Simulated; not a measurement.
# Formation energy and levels of the vacancy V_Na (site 1) in Na3BrO (Pm-3m), part 2 of 2

Aim: at which Fermi levels does V_Na (site 1) in Na3BrO (Pm-3m) change its charge? The model is a cell of 60 host atoms with 1 Na taken out.

Place-levels on PBEsol runs: charge-transition levels and formation energies with image-charge correction and potential alignment at the atomic sites.

So far. Step 3 (Levels against the band edges, PBEsol): Under PBEsol the gap is 1.94 eV, (+1/0) 0.00 (with band filling), (0/−1) 0.33 eV.

### Step 3. Levels against the band edges, PBEsol (continued)

Levels between the charges placed, in eV above the valence top:

```csv
,gap (eV),(+1/0),(0/−1)
PBEsol,1.94,0.00,0.33
```

Corrections by state:

```csv
charge,moment (μB),image terms and alignment (eV),band filling (eV),ε used,"over the lowest of its charge, as the program ranks them, band filling apart (eV)"
+1,2.0,-0.063,-0.214,9.40,0.000
0,1.0,0.000,-,-,0.000
−1,0.0,0.334,-,9.40,0.000
+1,0.0,-0.090,-,9.40,0.121
```

The charged structures listed were also run neutral, and place-levels reads from each pair, by the potential or the spins, how wide the charge is by which they differ; that can be the carrier of either run.

```csv
charge,rms radius (Å),spread where it is widest against the cell (Å),wide from (Å),reading
+1,8.2,4.26,1.57,wide
−1,4.5,2.94,1.67,wide
```

The neutral runs of these pairs need not share the spin of the lowest neutral state, and very wide values only mean spread over the cell.

From the program's caveats on the states, each cut to its opening words:

- charge +1 (2 μB): it parts from the run at its places by a charge that spreads by about 4.3 Å along one vector (1.6 Å or more is wide), by its potential at epsilon 3.26, taken [...]
- charge +1 (2 μB): a band-filling correction moves a carrier to the host's band edge, which changes its energy by -0.214 eV
- charge +1 (2 μB): its alignment with the host at atomic sites is doubtful: the mean over the far sites moves by +0.0548 eV from their farther parts to their nearer, more than [...]
- charge −1: it parts from the run at its places by a charge that spreads by about 2.9 Å along one vector (1.7 Å or more is wide), by its potential at epsilon 3.26, taken [...]
- charge +1: it parts from the run at its places by a charge that spreads by about 3.8 Å along one vector (1.7 Å or more is wide), by its potential at epsilon 3.26, taken [...]
- charge +1: its alignment with the host at atomic sites is doubtful: the mean over the far sites moves by +0.0745 eV from their farther parts to their nearer, more than [...]

Chemical potentials of the elements' reference phases, run alike. Formation energies (elemental references), with the Fermi level at the valence top and at the conduction bottom (gap 1.94 eV):

```csv
charge,at valence top (eV),at conduction bottom (eV),correction included (eV)
+1,2.83,4.77,-0.28
0,2.83,2.83,0.00
−1,3.16,1.22,0.33
```

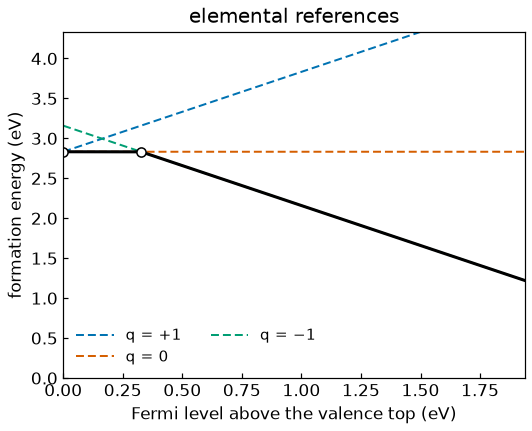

Formation energy against Fermi level; the thick line follows the lowest charge state and circles mark the transition levels.

The charge transition levels (eV, zero at the valence-band top of the host):

```csv
,conduction bottom,valence top
V_Na1,1.94,0.00
```

```csv
,level,energy (eV)
V_Na1,(+1/0),0.00
V_Na1,(0/−1),0.33
```

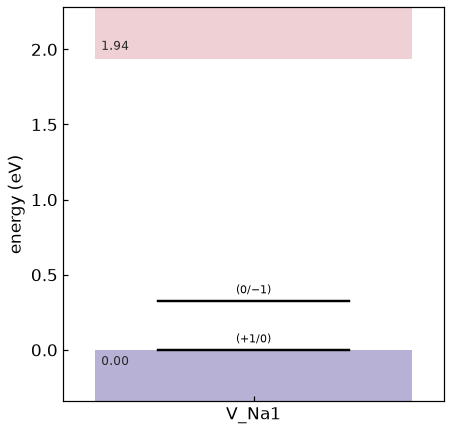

Charge transition levels. Shaded: valence and conduction bands.

### Step 4. Placing the levels, r2SCAN

r2SCAN on the same structure is run to see how far the result rests on the functional, though not on the errors that semilocal functionals share; the sampling changes too, to one point at (¼, ¼, ¼), so differences hold both changes.

The input, qm1.r2scan/input.yaml:

```yaml
crystal:
  checkpoint: "../qm1.relax.run"
  host: checkpoint
total_charge: -1
basis:
  ecutwfc: 500
  xc_grid: 2
hamiltonian:
  xc: r2scan
kpoints:
  mp_grid: { grid: [1, 1, 1], shift: [0.25, 0.25, 0.25] }
scf:
  occupations: { method: fermi_dirac, width: 0.01 }
  max_iter: 100
output:
  forces: true
  eigenvalues: true
  charged_corrections:
    epsilon: 3.26
    static_epsilon: 9.4
    defect_position: [0.5, 0.5, 0.25]
checkpoint:
  write: "../qm1.r2scan.run"
  compress: false
  write_wavefunctions: false
  write_every: 100000
```

It took 24 s on 4 threads of Intel Xeon 6975P-C (Granite Rapids), shared host; peak memory 2.6 GiB.

The input, levels.r2scan.yaml:

```yaml
host:
  run: host.r2scan.run
  levels_from: { run: edges.r2scan.run }
states: [qm1.r2scan.run, q0_M1.r2scan.run, qp1.r2scan.run, qp1_M2.r2scan.run]
geometry_from:
  qm1.r2scan.run: qm1.relax.run
  q0_M1.r2scan.run: q0_M1.relax.run
  qp1.r2scan.run: qp1.relax_smeared.run
  qp1_M2.r2scan.run: qp1_M2.relax_smeared.run
chemical_potentials:
  Na:
    energy: -1488.613462
    dataset: "<sha256 of the dataset>"
```

On the command line:

```console
$ dft place-levels levels.r2scan.yaml -- --threads 4 --pin off --max-ram 7536MiB
```

Numbers of over 12 decimals in the logs are rounded to 6 here.

What it wrote:

```text
[...]
(0/-1) 0.443 eV above the valence edge, 2.156 eV under the conduction edge
formation energy of charge +1: +2.990 eV with the Fermi level at the valence edge
formation energy of charge 0: +2.990 eV with the Fermi level at the valence edge
formation energy of charge -1: +3.434 eV with the Fermi level at the valence edge
  edges by r2scan of host.levels_from (edges.r2scan.run), its mesh sampled to repeats of 27.25 Å (the valence edge +0.056 eV and the conduction edge -0.802 eV from those of the host's own run), gap 2.599 eV; the host is sampled to repeats of 13.63 Å
[... the lines on each state left out ...]
```

Run time: 0.21 s. Hardware: 4 threads.

Under r2SCAN the gap is 2.60 eV, (+1/0) 0.00 (with band filling), (0/−1) 0.44 eV; the stage before (PBEsol, at other k-points) gave a gap of 1.94 eV and levels within 0.12 eV of these.

### Step 5. Side by side

Levels between neighbouring charges, in eV above each run's own valence top:

```csv
,gap (eV),(+1/0),(0/−1),CPU time a state at this stage (restarts are quicker than cold starts)
"PBEsol, 2×2×2 shifted mesh",1.94,0.00,0.33,8.5 min
"r2SCAN on PBEsol structures, (¼, ¼, ¼)",2.60,0.00,0.44,3.9 min
```

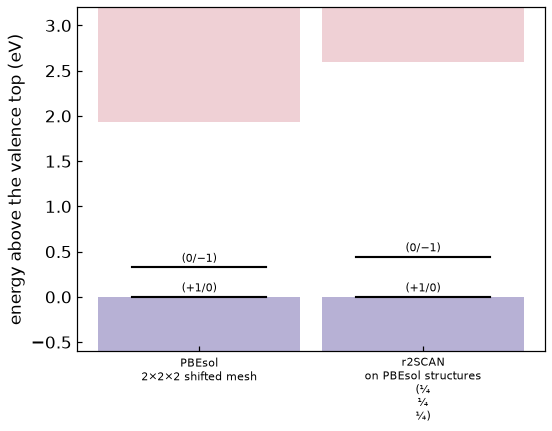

Levels between stable charges at each rung, each against its own band edges (shaded).

### Step 6. Summary of results

```json
{"gap of the host": "1.94 eV (PBEsol)", "level (plus 1/0)": "0.00 eV above the valence top (-0.21 eV above the valence top without the band-filling term)", "level (0/minus 1)": "0.33 eV above the valence top", "lowest of the charges placed, just above the valence top (0.02 eV)": "0", "lowest of the charges placed, just below the conduction bottom (0.02 eV)": "−1", "lowest formation energy at mid-gap of the charges run, elemental references": "2.19 eV"}
```

What this shows: Of the charges placed (−1, 0 and +1), the lowest changes at 0.33 eV (0/−1) above the valence top, in a gap of 1.94 eV. (0/−1) lies nearer to a band edge than the share of the finite-size correction in it (0.33 eV), and that correction holds for a localised charge alone. Charges below −1 were not placed, so these runs say nothing of levels that involve them. States placed: +1 at 2 μB and 0 μB; 0 at 1 μB; −1 at 0 μB. Other spin states or structures, where not listed, weren't placed. The program finds carriers beyond a band edge of the host and adds a band-filling term at charge +1 (-0.21 eV); steps to such a charge show no bound level, and a defect level inside a band would be read the same way. The program doubts the alignment of potentials for at least one state, a sign that the cell is small. Limits: PBEsol makes the gap too small and tends to spread out bound carriers; where a gas molecule sets a chemical potential or the host's formation energy, its binding is uncorrected.

[Logs are printed without paths, hosts, clocks, repeated set-up lines and the standing remarks that a program may print on its own settings, such as how far it seeks lower states.]

[Hosts, paths, dates, database ids (printed as entryN), source tags and the programs' standing remarks are cut or masked in the printed files.]

[Where a table of states has a column of steps, it counts the stored structures, which are thinned; the runs took as many ionic steps or more.]

[A defect's name tells the site on which it was built; relaxed atoms can leave that site.]

[For some hosts the program warned that the k-mesh of the response run may be too coarse for force constants and the static dielectric constant; such warnings are not shown here.]
